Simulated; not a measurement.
# C2H4ClGe radical: one molecule under many settings, part 2 of 2

Gaussian basis; the settings change from run to run.

## Step 7: HSE06/ANO-RCC-VTZP

Set apart from the defaults: coordinates scaled by 1.12, a point charge of 1.00 e beside it, D4 dispersion, relativity set to scalar.

in.yaml reads:

```yaml
crystal:
  periodic: [false, false, false]
  atoms:
    - {symbol: C, position_ang: [-0.140473, 1.477699, -0.208420]}
    - {symbol: C, position_ang: [0.557394, 0.217137, -0.587603]}
    - {symbol: Ge, position_ang: [0.477453, -1.593578, 0.586689]}
    - {symbol: Cl, position_ang: [-1.334358, -1.374314, 2.180652]}
    - {symbol: H, position_ang: [-0.040223, 2.486386, -0.881045]}
    - {symbol: H, position_ang: [-0.849770, 1.545704, 0.776800]}
    - {symbol: H, position_ang: [1.274972, 0.190298, -1.572129]}
    - {symbol: H, position_ang: [0.158382, -3.013283, -0.357329]}
basis:
  gaussian: {orbitals: ANO-RCC-VTZP, point_charges: [{charge: 1.00, position_ang: [4.534, 0.386, 0.157]}]}
magnetization: {spin_polarized: true, initial_magnetization: 1}
hamiltonian: {xc: {name: HSE06}, dispersion: d4, pseudopotentials: {relativity: scalar}}
```

Started as:

```sh
> dft run in.yaml --threads 4 --pin off --events-out ev --progress --plain --max-ram 10444MiB
```

The log of the run (excerpt; [...] marks lines left out):

```text
Functional definition: HSE06
  name "HSE06"
  cite "Heyd, Scuseria & Ernzerhof, J. Chem. Phys. 118, 8207 (2003) doi:10.1063/1.1564060"
  cite "Krukau, Vydrov, Izmaylov & Scuseria, J. Chem. Phys. 125, 224106 (2006) doi:10.1063/1.2404663"
  cite "Heyd & Scuseria, J. Chem. Phys. 120, 7274 (2004) doi:10.1063/1.1668634"
  cite "Ernzerhof & Perdew, J. Chem. Phys. 109, 3313 (1998) doi:10.1063/1.476928"
  cite "Perdew, Burke & Ernzerhof, Phys. Rev. Lett. 77, 3865 (1996) doi:10.1103/PhysRevLett.77.3865"
  parent pbe
[...]
  # The whole range is PBE's own exchange, as in plane waves. The composition of these papers is wPBEh.
[...]
1568 factors; their error is unknown
102 factors; integrals over basis functions are off by at most 3.6e-6 eV
[...]
mean field -71797.67581301 eV, -2638.5159199156 hartree, gradient 4.8e-5 eV, S^2 0.761543; 2 other end points of the search recorded, 0 dependent functions left out
reference -71797.67588665 eV, -2638.5159226217 hartree; 33, 32 occupied and 160, 161 virtual orbitals, 1568 factors
Total energy: -71797.81796759 eV, -2638.5211439999 hartree
Relativity: scalar
```

It took 12 s on 4 threads of Arm Neoverse V1, shared host; peak memory 0.93 GiB.

⟨S²⟩ 0.762.

## Step 8: SVWN5/cc-pVTZ

This run has high accuracy.

in.yaml reads:

```yaml
crystal:
  periodic: [false, false, false]
  atoms:
    - {symbol: C, position_ang: [-0.125423, 1.319374, -0.186089]}
    - {symbol: C, position_ang: [0.497674, 0.193872, -0.524645]}
    - {symbol: Ge, position_ang: [0.426298, -1.422838, 0.523829]}
    - {symbol: Cl, position_ang: [-1.191392, -1.227066, 1.947011]}
    - {symbol: H, position_ang: [-0.035914, 2.219987, -0.786647]}
    - {symbol: H, position_ang: [-0.758723, 1.380093, 0.693572]}
    - {symbol: H, position_ang: [1.138368, 0.169909, -1.403687]}
    - {symbol: H, position_ang: [0.141412, -2.690431, -0.319044]}
basis:
  gaussian: {orbitals: cc-pVTZ}
magnetization: {spin_polarized: true, initial_magnetization: 1}
hamiltonian: {xc: {name: SVWN5}}
accuracy: high
```

Same command.

The log of the run:

```text
Functional definition: SVWN5
  name "SVWN5"
  cite "Dirac, Proc. Camb. Phil. Soc. 26, 376 (1930) doi:10.1017/S0305004100016108"
  cite "Slater, Phys. Rev. 81, 385 (1951) doi:10.1103/PhysRev.81.385"
  cite "Vosko, Wilk & Nusair, Can. J. Phys. 58, 1200 (1980) doi:10.1139/p80-159"
  exchange = slater_x
  correlation = vwn5_c
3283 factors; integrals over basis functions are off by at most 4.1e-9 eV
mean field evaluation 1: about -71016.5404 eV, gradient 6.1e1 eV
mean field evaluation 2: about -70830.6745 eV, gradient 1.4e2 eV
mean field evaluation 4: about -71034.3918 eV, gradient 1.5e1 eV
mean field evaluation 8: about -71035.8255 eV, gradient 4.9e-1 eV
mean field evaluation 16: about -71035.8228 eV, gradient 2.9e-4 eV
mean field -71035.82284421 eV, -2610.5183397145 hartree, gradient 5.4e-8 eV, S^2 0.751224; 0 other end points of the search recorded, 0 dependent functions left out
reference -71035.82284760 eV, -2610.5183398394 hartree; 33, 32 occupied and 160, 161 virtual orbitals, 3283 factors
Total energy: -71035.82284760 eV, -2610.5183398394 hartree
```

Wall time 7.5 s (4 threads of Arm Neoverse V1, shared host); peak memory 0.91 GiB.

⟨S²⟩ 0.751.

## Step 9: B3LYP/def2-mTZVPP

This run has coordinates scaled by 1.25, the search for lower states set to light.

in.yaml reads:

```yaml
crystal:
  periodic: [false, false, false]
  atoms:
    - {symbol: C, position_ang: [-0.156778, 1.649217, -0.232612]}
    - {symbol: C, position_ang: [0.622092, 0.242340, -0.655807]}
    - {symbol: Ge, position_ang: [0.532872, -1.778547, 0.654787]}
    - {symbol: Cl, position_ang: [-1.489239, -1.533833, 2.433764]}
    - {symbol: H, position_ang: [-0.044892, 2.774984, -0.983309]}
    - {symbol: H, position_ang: [-0.948404, 1.725117, 0.866965]}
    - {symbol: H, position_ang: [1.422960, 0.212386, -1.754609]}
    - {symbol: H, position_ang: [0.176766, -3.363039, -0.398805]}
basis:
  gaussian: {orbitals: def2-mTZVPP}
magnetization: {spin_polarized: true, initial_magnetization: 1}
hamiltonian: {xc: {name: B3LYP}}
scf: {lower_state_search: light}
output: {forces: true}
```

The command is unchanged.

The log of the run (excerpt; [...] marks lines left out):

```text
Functional definition: B3LYP
  name "B3LYP"
  cite "Stephens, Devlin, Chabalowski & Frisch, J. Phys. Chem. 98, 11623 (1994) doi:10.1021/j100096a001"
  cite "Becke, Phys. Rev. A 38, 3098 (1988) doi:10.1103/PhysRevA.38.3098"
  cite "Lee, Yang & Parr, Phys. Rev. B 37, 785 (1988) doi:10.1103/PhysRevB.37.785"
  cite "Vosko, Wilk & Nusair, Can. J. Phys. 58, 1200 (1980) doi:10.1139/p80-159"
[...]
1127 factors; integrals over basis functions are off by at most 1.0e-3 eV
[...]
mean field -71175.59965771 eV, -2615.6550428665 hartree, gradient 8.1e-7 eV, S^2 0.789558; 4 other end points of the search recorded, 0 dependent functions left out
[...]
reference -71175.59992561 eV, -2615.6550527118 hartree; 33, 32 occupied and 88, 89 virtual orbitals, 1127 factors
Total energy: -71175.59992561 eV, -2615.6550527118 hartree
Atom 0 at    -0.156778     1.649217    -0.232612 Å, force     1.443518    -2.426255    -0.640290 eV/Å
Atom 1 at     0.622092     0.242340    -0.655807 Å, force    -1.505545     4.180685    -0.356512 eV/Å
Atom 2 at     0.532872    -1.778547     0.654787 Å, force    -1.743054     0.670525    -0.811372 eV/Å
Atom 3 at    -1.489239    -1.533833     2.433764 Å, force     1.610492    -0.180924    -1.526027 eV/Å
Atom 4 at    -0.044892     2.774984    -0.983309 Å, force    -0.368247    -3.943613     2.433422 eV/Å
Atom 5 at    -0.948404     1.725117     0.866965 Å, force     2.822417    -0.449369    -3.806817 eV/Å
Atom 6 at     1.422960     0.212386    -1.754609 Å, force    -2.544161     0.324539     3.640833 eV/Å
Atom 7 at     0.176766    -3.363039    -0.398805 Å, force     0.284581     1.824411     1.066763 eV/Å
Dipole moment:     0.649266     0.194463    -0.607563 e Å
```

Run time: 8.5 s. Hardware: 4 threads of Arm Neoverse V1, shared host; peak memory 0.39 GiB.

Largest force 4.760 eV/Å, dipole 4.37 D, ⟨S²⟩ 0.790.

## Step 10: r2SCAN/cc-pVDZ

Set apart from the defaults: density fitting with def2-universal-jkfit, D4 dispersion.

in.yaml reads:

```yaml
crystal:
  periodic: [false, false, false]
  atoms:
    - {symbol: C, position_ang: [-0.125423, 1.319374, -0.186089]}
    - {symbol: C, position_ang: [0.497674, 0.193872, -0.524645]}
    - {symbol: Ge, position_ang: [0.426298, -1.422838, 0.523829]}
    - {symbol: Cl, position_ang: [-1.191392, -1.227066, 1.947011]}
    - {symbol: H, position_ang: [-0.035914, 2.219987, -0.786647]}
    - {symbol: H, position_ang: [-0.758723, 1.380093, 0.693572]}
    - {symbol: H, position_ang: [1.138368, 0.169909, -1.403687]}
    - {symbol: H, position_ang: [0.141412, -2.690431, -0.319044]}
basis:
  gaussian: {orbitals: cc-pVDZ, fitting: {mean_field: def2-universal-jkfit}}
magnetization: {spin_polarized: true, initial_magnetization: 1}
hamiltonian: {xc: {name: r2SCAN}, dispersion: d4}
```

Launched as before.

The log of the run:

```text
Functional definition: r2SCAN
  name "r2SCAN"
  cite "Furness, Kaplan, Ning, Perdew & Sun, J. Phys. Chem. Lett. 11, 8208 (2020) doi:10.1021/acs.jpclett.0c02405"
  cite "Furness, Kaplan, Ning, Perdew & Sun, J. Phys. Chem. Lett. 11, 9248 (2020) doi:10.1021/acs.jpclett.0c03077"
  parent r2scan
  parameter k0 = 0.174
  parameter k1 = 0.065
  parameter a1 = 4.9479
  exchange = r2scan_x(k0 = k0, k1 = k1, a1 = a1)
  correlation = r2scan_c
616 factors; integrals over basis functions are off by at most 3.6e-1 eV
mean field evaluation 1: about -71166.2257 eV, gradient 4.1e1 eV
mean field evaluation 2: about -71108.8343 eV, gradient 9.2e1 eV
mean field evaluation 4: about -71176.2507 eV, gradient 5.4e0 eV
mean field evaluation 8: about -71176.4332 eV, gradient 1.4e-1 eV
mean field evaluation 16: about -71176.4353 eV, gradient 6.3e-4 eV
mean field -71176.43528666 eV, -2615.6857516640 hartree, gradient 1.0e-5 eV, S^2 0.758911; 0 other end points of the search recorded, 0 dependent functions left out
reference -71176.43529730 eV, -2615.6857520553 hartree; 33, 32 occupied and 60, 61 virtual orbitals, 616 factors
Total energy: -71176.47943977 eV, -2615.6873742611 hartree
```

Run time: 3.4 s. Hardware: 4 threads of Arm Neoverse V1, shared host.

⟨S²⟩ 0.759.

## Step 11: The runs in one table

```tsv
level	charge	multiplicity	geometry	functions	energy (eV)	time
RPBE/cc-pVDZ	0	2	shaken	93	-71176.151	4.2 s
RPBE/cc-pVTZ-DK	0	2	relaxed	193	-71811.332	2.8 s
r2SCAN0/STO-3G	0	2	relaxed	41	-70367.703	2 s
HF/aug-pcseg-2	0	2	shaken	293	-71096.711	12 s
B3LYP5/x2c-TZVPPall	1	1	shaken, point charge	208	-71792.635	3.7 s
HSE06/ANO-RCC-VTZP	0	2	scaled, point charge	193	-71797.818	12 s
SVWN5/cc-pVTZ	0	2	relaxed	193	-71035.823	7.5 s
B3LYP/def2-mTZVPP	0	2	scaled	121	-71175.600	8.5 s
r2SCAN/cc-pVDZ	0	2	relaxed	93	-71176.479	3.4 s
```

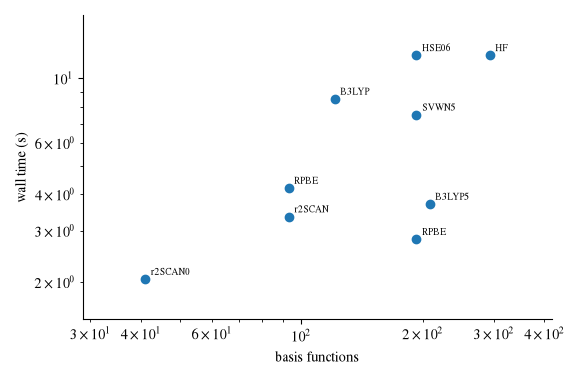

Wall time against the number of basis functions (shared host).

## Step 12: Outcome

What follows sums up all 2 parts.

```
                                         quantity                 value
                                             runs                     9
                                         quickest   r2SCAN0/STO-3G, 2 s
                                          slowest  HF/aug-pcseg-2, 12 s
spread of total energies, same state and geometry             1443.6 eV
```

**Reading.** Run time spans a factor of 6, from r2SCAN0/STO-3G to HF/aug-pcseg-2. The jobs differ in tasks and options as well as level. Total energies at one charge and spin differ by 1444 eV between levels, so only differences within one level mean anything. Some of these runs are scalar-relativistic and others not, which shifts the totals of all-electron atoms past neon by eV; core potentials, where a basis has them, take the core out of the total altogether. At the PBE0-D4/def2-TZVP geometry and in the same state, runs without warnings or point charges leave forces up to 2.65 eV/Å (r2SCAN0/STO-3G), against 4.8 eV/Å where the atoms were moved.
